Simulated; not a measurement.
Run report: CH₂FNSi, molecular dynamics

System: CH₂FNSi, SMILES FC1=N[SiH2]1.
Method: RKS r2SCAN-rvv10/def2-SVP.

The geometry comes from this level: PBE0-D4/def2-TZVP. Figures and captions count atoms from 1; the log counts them from 0 in places.

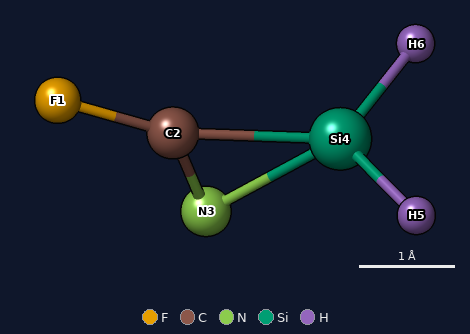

The starting structure (ball-and-stick view, seen at a tilt; atoms are numbered from 1 in the order of the input). Bond lengths as drawn: C–F 1.31 Å, C–N 1.26 Å, C–Si 1.77 Å, H–Si 1.48 Å and N–Si 1.80 Å.

### The input
```yaml
crystal:
  periodic: [false, false, false]
  atoms:
    - {symbol: F, position_ang: [1.423081, -1.608338, 0.851535]}
    - {symbol: C, position_ang: [0.512982, -0.815358, 0.333647]}
    - {symbol: N, position_ang: [-0.624058, -1.110874, -0.124507]}
    - {symbol: Si, position_ang: [-0.284402, 0.654599, -0.233932]}
    - {symbol: H, position_ang: [0.001747, 1.243412, -1.557545]}
    - {symbol: H, position_ang: [-0.987252, 1.572658, 0.684601]}
basis:
  gaussian: {orbitals: def2-SVP}
hamiltonian: {xc: {name: r2SCAN}, dispersion: rvv10}
md: {timestep: 1 fs, n_steps: 20, ensemble: nvt_nose_hoover, temperature: 700, initial_velocities: maxwell_boltzmann, seed: 691}
```

Launch command:
```bash
dft run in.yaml --threads 2 --pin off --events-out ev --progress --plain --max-ram 4352MiB
```

### What the program printed
```
Functional definition: r2SCAN+rVV10
  name "r2SCAN+rVV10"
  cite "Furness, Kaplan, Ning, Perdew & Sun, J. Phys. Chem. Lett. 11, 8208 (2020) doi:10.1021/acs.jpclett.0c02405"
  cite "Furness, Kaplan, Ning, Perdew & Sun, J. Phys. Chem. Lett. 11, 9248 (2020) doi:10.1021/acs.jpclett.0c03077"
  cite "Vydrov & Van Voorhis, J. Chem. Phys. 133, 244103 (2010) doi:10.1063/1.3521275"
  cite "Sabatini, Gorni & de Gironcoli, Phys. Rev. B 87, 041108(R) (2013) doi:10.1103/PhysRevB.87.041108"
  cite "Ning et al., Phys. Rev. B 106, 075422 (2022) doi:10.1103/PhysRevB.106.075422"
  parent "r2scan"
  parameter k0 = 0.174
  parameter k1 = 0.065
  parameter a1 = 4.9479
  exchange = r2scan_x(k0 = k0, k1 = k1, a1 = a1)
  correlation = r2scan_c + rvv10(11.95, 0.0093)
790 factors; their error is unknown
mean field evaluation 1: about -13135.2502 eV, gradient 4.9e1 eV
mean field evaluation 2: about -13101.2572 eV, gradient 1.1e2 eV
mean field evaluation 4: about -13140.5184 eV, gradient 8.3e0 eV
mean field evaluation 8: about -13140.5990 eV, gradient 2.1e-1 eV
mean field -13140.59912846 eV, -482.9081109530 hartree, gradient 8.1e-5 eV, S^2 0.000000; 0 other end points of the search recorded, 0 dependent functions left out
the calculation of the forces begins
reference -13140.59913533 eV, -482.9081112054 hartree; 19, 19 occupied and 51, 51 virtual orbitals, 790 factors
md step     0: t =     0.00 fs  T =   700.0 K  F+E_penalty+E_count = -13140.59912846 eV  E_kin = 0.361928 eV  conserved = -13140.23720046 eV  (25 SCF iters)
these checks for a lower state are left out or cut short: starts, cluster_reference, orbital_swaps, neighbouring_geometries, increment
790 factors; their error is unknown
mean field evaluation 16: about -13140.6456 eV, gradient 1.8e0 eV
mean field -13140.58933429 eV, -482.9077510237 hartree, gradient 1.6e-5 eV, S^2 0.000000; 0 other end points of the search recorded, 0 dependent functions left out
[... from here on the field's lines of each further geometry are left out, up to the last ...]
md step     1: t =     1.00 fs  T =   682.2 K  F+E_penalty+E_count = -13140.58933429 eV  E_kin = 0.352724 eV  conserved = -13140.23661023 eV  (30 SCF iters)
md step     2: t =     2.00 fs  T =   615.0 K  F+E_penalty+E_count = -13140.55348184 eV  E_kin = 0.317973 eV  conserved = -13140.23551111 eV  (30 SCF iters)
md step     3: t =     3.00 fs  T =   529.0 K  F+E_penalty+E_count = -13140.50806838 eV  E_kin = 0.273538 eV  conserved = -13140.23454273 eV  (31 SCF iters)
md step     4: t =     4.00 fs  T =   453.3 K  F+E_penalty+E_count = -13140.46834656 eV  E_kin = 0.234380 eV  conserved = -13140.23399937 eV  (31 SCF iters)
md step     5: t =     5.00 fs  T =   404.6 K  F+E_penalty+E_count = -13140.44310080 eV  E_kin = 0.209190 eV  conserved = -13140.23397639 eV  (31 SCF iters)
md step     6: t =     6.00 fs  T =   383.7 K  F+E_penalty+E_count = -13140.43276825 eV  E_kin = 0.198394 eV  conserved = -13140.23448700 eV  (31 SCF iters)
md step     7: t =     7.00 fs  T =   375.5 K  F+E_penalty+E_count = -13140.42937235 eV  E_kin = 0.194148 eV  conserved = -13140.23540086 eV  (31 SCF iters)
md step     8: t =     8.00 fs  T =   354.2 K  F+E_penalty+E_count = -13140.41912930 eV  E_kin = 0.183117 eV  conserved = -13140.23626747 eV  (31 SCF iters)
md step     9: t =     9.00 fs  T =   297.9 K  F+E_penalty+E_count = -13140.38996476 eV  E_kin = 0.154008 eV  conserved = -13140.23629922 eV  (32 SCF iters)
md step    10: t =    10.00 fs  T =   210.2 K  F+E_penalty+E_count = -13140.34328268 eV  E_kin = 0.108707 eV  conserved = -13140.23500094 eV  (31 SCF iters)
md step    11: t =    11.00 fs  T =   129.7 K  F+E_penalty+E_count = -13140.29984890 eV  E_kin = 0.067067 eV  conserved = -13140.23327387 eV  (32 SCF iters)
md step    12: t =    12.00 fs  T =   102.4 K  F+E_penalty+E_count = -13140.28538900 eV  E_kin = 0.052961 eV  conserved = -13140.23297628 eV  (31 SCF iters)
md step    13: t =    13.00 fs  T =   136.3 K  F+E_penalty+E_count = -13140.30429707 eV  E_kin = 0.070474 eV  conserved = -13140.23443973 eV  (32 SCF iters)
md step    14: t =    14.00 fs  T =   193.0 K  F+E_penalty+E_count = -13140.33503448 eV  E_kin = 0.099794 eV  conserved = -13140.23596592 eV  (31 SCF iters)
md step    15: t =    15.00 fs  T =   228.9 K  F+E_penalty+E_count = -13140.35375486 eV  E_kin = 0.118371 eV  conserved = -13140.23626370 eV  (32 SCF iters)
md step    16: t =    16.00 fs  T =   231.0 K  F+E_penalty+E_count = -13140.35394381 eV  E_kin = 0.119460 eV  conserved = -13140.23554852 eV  (30 SCF iters)
md step    17: t =    17.00 fs  T =   215.8 K  F+E_penalty+E_count = -13140.34493793 eV  E_kin = 0.111597 eV  conserved = -13140.23460103 eV  (32 SCF iters)
md step    18: t =    18.00 fs  T =   209.5 K  F+E_penalty+E_count = -13140.34081067 eV  E_kin = 0.108345 eV  conserved = -13140.23392759 eV  (32 SCF iters)
md step    19: t =    19.00 fs  T =   232.2 K  F+E_penalty+E_count = -13140.35210515 eV  E_kin = 0.120082 eV  conserved = -13140.23371019 eV  (31 SCF iters)
the calculation of the forces begins
reference -13140.38236823 eV, -482.9001451614 hartree; 19, 19 occupied and 51, 51 virtual orbitals, 790 factors
790 factors; their error is unknown
mean field evaluation 192: about -13140.3824 eV, gradient 1.1e-3 eV
mean field -13140.38236131 eV, -482.9001449072 hartree, gradient 2.2e-5 eV, S^2 0.000000; 1 other end points of the search recorded, 0 dependent functions left out
the calculation of the forces begins
reference -13140.38236823 eV, -482.9001451614 hartree; 19, 19 occupied and 51, 51 virtual orbitals, 790 factors
md step    20: t =    20.00 fs  T =   290.8 K  F+E_penalty+E_count = -13140.38236131 eV  E_kin = 0.150348 eV  conserved = -13140.23398647 eV  (30 SCF iters)
```

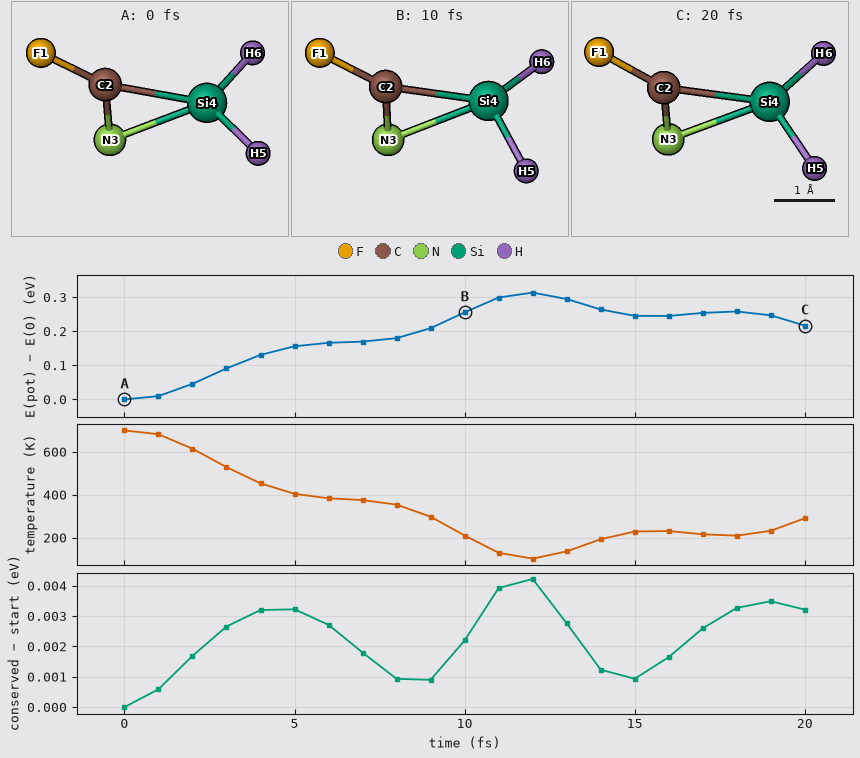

Frames of the molecular dynamics (ball-and-stick, seen at a tilt) above the curves, on which the letters mark them. The trajectory kept here has 21 frames over 20 fs. The temperature starts at 700 K, ranges from 102 to 700 K and averages 198 K over the second half. The potential energy ends 0.217 eV above its first value. The conserved quantity stays within 0.0042 eV. After an unweighted best fit of the last frame on the first, the root-mean-square displacement is 0.12 Å.

```
Total energy: -13140.38236823 eV, -482.9001451614 hartree
Atom 0 at     1.416448    -1.635709     0.883440 Å, force     0.431183     0.068922    -0.172665 eV/Å
Atom 1 at     0.552003    -0.852008     0.272044 Å, force     0.078879     1.055470     0.628931 eV/Å
Atom 2 at    -0.596758    -1.134873    -0.122327 Å, force    -1.159940     0.105781    -0.237294 eV/Å
Atom 3 at    -0.297125     0.700502    -0.225128 Å, force    -0.293695    -0.327487    -0.034461 eV/Å
Atom 4 at    -0.250131     1.092774    -1.674352 Å, force     0.183997     0.171785     0.405918 eV/Å
Atom 5 at    -1.100204     1.730403     0.658509 Å, force     0.759575    -1.074470    -0.590429 eV/Å
Dipole moment:     0.043062     0.517278    -0.027131 e Å
```

### Trajectory as extended XYZ (Å, eV, eV/Å), 21 frames, from step=0 to step=20
```
6
Properties=species:S:1:pos:R:3:forces:R:3 step=0 time_fs=0.0 energy=-13140.59913 temperature=700.0
F     1.4231   -1.6083    0.8515    0.2055  -0.1423   0.1116
C     0.5130   -0.8154    0.3336    0.3933  -0.1115   0.1899
N    -0.6241   -1.1109   -0.1245   -0.5284  -0.5594  -0.1509
Si   -0.2844    0.6546   -0.2339    0.0001   0.7088  -0.1040
H     0.0017    1.2434   -1.5575    0.0077   0.0379  -0.1206
H    -0.9873    1.5727    0.6846   -0.0782   0.0665   0.0741
6
Properties=species:S:1:pos:R:3:forces:R:3 step=1 time_fs=1.0 energy=-13140.58933 temperature=682.2
F     1.4204   -1.6105    0.8533    0.2398  -0.0530   0.0751
C     0.5179   -0.8123    0.3266    0.2685  -0.3571   0.2818
N    -0.6219   -1.1139   -0.1255   -0.4041  -0.3755  -0.0702
Si   -0.2837    0.6562   -0.2309   -0.3986   1.0460   0.0735
H    -0.0241    1.2042   -1.5783    0.0287   0.1067  -0.0707
H    -1.0170    1.6133    0.6850    0.2656  -0.3671  -0.2897
6
Properties=species:S:1:pos:R:3:forces:R:3 step=2 time_fs=2.0 energy=-13140.55348 temperature=615.0
F     1.4178   -1.6126    0.8551    0.2789   0.0314   0.0407
C     0.5230   -0.8095    0.3198    0.0984  -0.5953   0.3510
N    -0.6200   -1.1171   -0.1266   -0.2432  -0.1806   0.0221
Si   -0.2832    0.6581   -0.2278   -0.7096   1.2855   0.0992
H    -0.0497    1.1660   -1.5998    0.0425   0.1596   0.0230
H    -1.0442    1.6505    0.6826    0.5329  -0.7005  -0.5360
6
Properties=species:S:1:pos:R:3:forces:R:3 step=3 time_fs=3.0 energy=-13140.50807 temperature=529.0
F     1.4153   -1.6148    0.8569    0.3238   0.1062   0.0102
C     0.5281   -0.8072    0.3132   -0.1033  -0.8080   0.3997
N    -0.6183   -1.1205   -0.1276   -0.0651   0.0148   0.1178
Si   -0.2829    0.6605   -0.2246   -0.9197   1.4023  -0.0123
H    -0.0749    1.1293   -1.6211    0.0543   0.2024   0.1467
H    -1.0662    1.6809    0.6751    0.7101  -0.9177  -0.6622
6
Properties=species:S:1:pos:R:3:forces:R:3 step=4 time_fs=4.0 energy=-13140.46835 temperature=453.3
F     1.4131   -1.6169    0.8587    0.3745   0.1681  -0.0151
C     0.5332   -0.8055    0.3070   -0.3200  -0.9784   0.4322
N    -0.6166   -1.1239   -0.1286    0.1091   0.2003   0.2092
Si   -0.2830    0.6633   -0.2215   -1.0301   1.3897  -0.2242
H    -0.0996    1.0946   -1.6409    0.0687   0.2418   0.2789
H    -1.0815    1.7026    0.6612    0.7978  -1.0215  -0.6810
6
Properties=species:S:1:pos:R:3:forces:R:3 step=5 time_fs=5.0 energy=-13140.44310 temperature=404.6
F     1.4110   -1.6189    0.8605    0.4300   0.2149  -0.0347
C     0.5381   -0.8047    0.3011   -0.5333  -1.0937   0.4536
N    -0.6149   -1.1271   -0.1294    0.2592   0.3658   0.2893
Si   -0.2833    0.6667   -0.2185   -1.0423   1.2455  -0.5006
H    -0.1237    1.0621   -1.6581    0.0887   0.2826   0.3964
H    -1.0892    1.7145    0.6408    0.7977  -1.0152  -0.6039
6
Properties=species:S:1:pos:R:3:forces:R:3 step=6 time_fs=6.0 energy=-13140.43277 temperature=383.7
F     1.4091   -1.6208    0.8623    0.4884   0.2462  -0.0485
C     0.5425   -0.8047    0.2956   -0.7250  -1.1460   0.4693
N    -0.6130   -1.1301   -0.1300    0.3674   0.5027   0.3520
Si   -0.2841    0.6704   -0.2156   -0.9520   0.9646  -0.8171
H    -0.1468    1.0324   -1.6715    0.1152   0.3271   0.4790
H    -1.0892    1.7167    0.6147    0.7061  -0.8945  -0.4347
6
Properties=species:S:1:pos:R:3:forces:R:3 step=7 time_fs=7.0 energy=-13140.42937 temperature=375.5
F     1.4075   -1.6226    0.8640    0.5468   0.2627  -0.0573
C     0.5463   -0.8056    0.2905   -0.8776  -1.1331   0.4854
N    -0.6108   -1.1327   -0.1304    0.4193   0.6041   0.3927
Si   -0.2852    0.6745   -0.2130   -0.7506   0.5410  -1.1601
H    -0.1689    1.0058   -1.6803    0.1473   0.3749   0.5121
H    -1.0825    1.7103    0.5844    0.5148  -0.6496  -0.1728
6
Properties=species:S:1:pos:R:3:forces:R:3 step=8 time_fs=8.0 energy=-13140.41913 temperature=354.2
F     1.4061   -1.6242    0.8658    0.6019   0.2662  -0.0624
C     0.5494   -0.8074    0.2857   -0.9750  -1.0578   0.5074
N    -0.6083   -1.1349   -0.1305    0.4043   0.6659   0.4077
Si   -0.2865    0.6788   -0.2108   -0.4361  -0.0206  -1.5167
H    -0.1896    0.9828   -1.6843    0.1829   0.4242   0.4876
H    -1.0708    1.6977    0.5524    0.2219  -0.2779   0.1764
6
Properties=species:S:1:pos:R:3:forces:R:3 step=9 time_fs=9.0 energy=-13140.38997 temperature=297.9
F     1.4051   -1.6258    0.8675    0.6504   0.2597  -0.0653
C     0.5518   -0.8101    0.2814   -1.0037  -0.9272   0.5400
N    -0.6056   -1.1367   -0.1303    0.3162   0.6862   0.3949
Si   -0.2880    0.6831   -0.2091   -0.0322  -0.6821  -1.8570
H    -0.2085    0.9638   -1.6835    0.2188   0.4723   0.4039
H    -1.0570    1.6824    0.5221   -0.1495   0.1911   0.5835
6
Properties=species:S:1:pos:R:3:forces:R:3 step=10 time_fs=10.0 energy=-13140.34328 temperature=210.2
F     1.4044   -1.6271    0.8692    0.6888   0.2461  -0.0676
C     0.5533   -0.8135    0.2775   -0.9548  -0.7516   0.5862
N    -0.6026   -1.1380   -0.1298    0.1540   0.6663   0.3531
Si   -0.2895    0.6871   -0.2081    0.3870  -1.3406  -2.1149
H    -0.2254    0.9494   -1.6789    0.2514   0.5165   0.2677
H    -1.0446    1.6690    0.4974   -0.5264   0.6634   0.9757
6
Properties=species:S:1:pos:R:3:forces:R:3 step=11 time_fs=11.0 energy=-13140.29985 temperature=129.7
F     1.4040   -1.6284    0.8708    0.7145   0.2283  -0.0709
C     0.5541   -0.8176    0.2741   -0.8265  -0.5428   0.6466
N    -0.5996   -1.1388   -0.1291   -0.0769   0.6102   0.2832
Si   -0.2908    0.6907   -0.2078    0.7009  -1.8352  -2.1958
H    -0.2398    0.9399   -1.6717    0.2772   0.5543   0.0946
H    -1.0373    1.6619    0.4820   -0.7892   0.9852   1.2422
6
Properties=species:S:1:pos:R:3:forces:R:3 step=12 time_fs=12.0 energy=-13140.28539 temperature=102.4
F     1.4040   -1.6295    0.8724    0.7262   0.2086  -0.0759
C     0.5542   -0.8220    0.2712   -0.6270  -0.3128   0.7185
N    -0.5966   -1.1392   -0.1283   -0.3630   0.5252   0.1891
Si   -0.2919    0.6937   -0.2082    0.7997  -2.0208  -2.0280
H    -0.2516    0.9357   -1.6636    0.2932   0.5830  -0.0896
H    -1.0375    1.6642    0.4785   -0.8291   1.0167   1.2860
6
Properties=species:S:1:pos:R:3:forces:R:3 step=13 time_fs=13.0 energy=-13140.30430 temperature=136.3
F     1.4044   -1.6306    0.8740    0.7236   0.1885  -0.0832
C     0.5538   -0.8268    0.2688   -0.3763  -0.0733   0.7952
N    -0.5938   -1.1393   -0.1272   -0.6814   0.4216   0.0776
Si   -0.2928    0.6960   -0.2094    0.6656  -1.8742  -1.6309
H    -0.2606    0.9370   -1.6564    0.2982   0.5992  -0.2514
H    -1.0457    1.6763    0.4873   -0.6297   0.7381   1.0927
6
Properties=species:S:1:pos:R:3:forces:R:3 step=14 time_fs=14.0 energy=-13140.33503 temperature=193.0
F     1.4051   -1.6315    0.8755    0.7076   0.1688  -0.0926
C     0.5531   -0.8316    0.2671   -0.1057   0.1643   0.8667
N    -0.5915   -1.1390   -0.1262   -1.0006   0.3123  -0.0405
Si   -0.2934    0.6976   -0.2111    0.3858  -1.5114  -1.1200
H    -0.2667    0.9441   -1.6515    0.2930   0.5989  -0.3557
H    -1.0599    1.6954    0.5065   -0.2801   0.2671   0.7420
6
Properties=species:S:1:pos:R:3:forces:R:3 step=15 time_fs=15.0 energy=-13140.35376 temperature=228.9
F     1.4062   -1.6324    0.8770    0.6801   0.1495  -0.1036
C     0.5523   -0.8362    0.2661    0.1455   0.3895   0.9208
N    -0.5899   -1.1385   -0.1251   -1.2829   0.2106  -0.1520
Si   -0.2939    0.6987   -0.2132    0.0805  -1.0926  -0.6354
H    -0.2701    0.9570   -1.6501    0.2800   0.5777  -0.3763
H    -1.0767    1.7171    0.5329    0.0966  -0.2347   0.3464
6
Properties=species:S:1:pos:R:3:forces:R:3 step=16 time_fs=16.0 energy=-13140.35394 temperature=231.0
F     1.4076   -1.6332    0.8784    0.6434   0.1304  -0.1157
C     0.5516   -0.8406    0.2658    0.3371   0.5926   0.9452
N    -0.5891   -1.1379   -0.1242   -1.4900   0.1290  -0.2428
Si   -0.2943    0.6994   -0.2155   -0.1664  -0.7316  -0.2712
H    -0.2707    0.9754   -1.6522    0.2623   0.5328  -0.3057
H    -1.0927    1.7366    0.5626    0.4137  -0.6532  -0.0098
6
Properties=species:S:1:pos:R:3:forces:R:3 step=17 time_fs=17.0 energy=-13140.34494 temperature=215.8
F     1.4094   -1.6339    0.8798    0.5993   0.1117  -0.1284
C     0.5512   -0.8445    0.2663    0.4356   0.7654   0.9300
N    -0.5894   -1.1372   -0.1234   -1.5906   0.0762  -0.3010
Si   -0.2948    0.6999   -0.2179   -0.3238  -0.4737  -0.0546
H    -0.2689    0.9989   -1.6573    0.2426   0.4643  -0.1586
H    -1.1047    1.7499    0.5923    0.6369  -0.9439  -0.2874
6
Properties=species:S:1:pos:R:3:forces:R:3 step=18 time_fs=18.0 energy=-13140.34081 temperature=209.5
F     1.4115   -1.6345    0.8811    0.5494   0.0939  -0.1417
C     0.5512   -0.8477    0.2676    0.4221   0.9020   0.8702
N    -0.5908   -1.1365   -0.1228   -1.5664   0.0565  -0.3192
Si   -0.2955    0.7002   -0.2203   -0.3915  -0.3244   0.0339
H    -0.2647    1.0269   -1.6640    0.2224   0.3762   0.0334
H    -1.1107    1.7541    0.6192    0.7641  -1.1042  -0.4766
6
Properties=species:S:1:pos:R:3:forces:R:3 step=19 time_fs=19.0 energy=-13140.35210 temperature=232.2
F     1.4138   -1.6351    0.8823    0.4936   0.0788  -0.1561
C     0.5515   -0.8503    0.2695    0.2968   0.9990   0.7672
N    -0.5933   -1.1357   -0.1225   -1.4172   0.0683  -0.2962
Si   -0.2962    0.7004   -0.2227   -0.3792  -0.2770   0.0303
H    -0.2584    1.0585   -1.6703    0.2028   0.2758   0.2328
H    -1.1093    1.7477    0.6416    0.8032  -1.1450  -0.5780
6
Properties=species:S:1:pos:R:3:forces:R:3 step=20 time_fs=20.0 energy=-13140.38236 temperature=290.8
F     1.4164   -1.6357    0.8834    0.4312   0.0689  -0.1727
C     0.5520   -0.8520    0.2720    0.0789   1.0555   0.6289
N    -0.5968   -1.1349   -0.1223   -1.1599   0.1058  -0.2373
Si   -0.2971    0.7005   -0.2251   -0.2937  -0.3275  -0.0345
H    -0.2501    1.0928   -1.6744    0.1840   0.1718   0.4059
H    -1.1002    1.7304    0.6585    0.7596  -1.0745  -0.5904
```

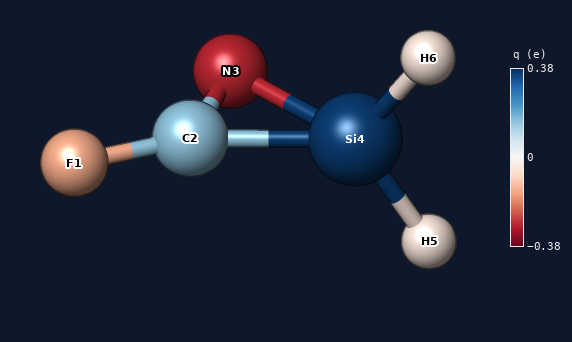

Mulliken charges, as the colour of each atom (ball-and-stick view, seen at a tilt; atoms are numbered from 1 in the order of the input). By element: F −0.14, C +0.15, N −0.29, Si +0.36 and H −0.04 e.

### Key numbers

| quantity | value |
| --- | --- |
| outcome | finished |
| mean temperature over the second half | 198 K |
| trajectory | 20 steps, 20 fs |
| ensemble | nvt_nose_hoover |
| temperature in the input | 700 K |
| time step | 1 fs |
| potential energy (last step) | −13140.3824 eV |
| SCF solution under orbital rotations (last step) | stable |
| largest force (length of the vector) (last step) | 1.442 eV/Å |
| dipole moment (last step) | 2.50 D |
| hardware | 2 threads of AMD EPYC, 11 GiB of memory available, shared host |
| wall time | 42 s (CPU time 81 s) |
| peak memory | 0.32 GiB |

### Remarks

So short a trajectory is not equilibrated. The mean temperature stays far from the 700 K of the thermostat over the second half: the run isn't equilibrated.
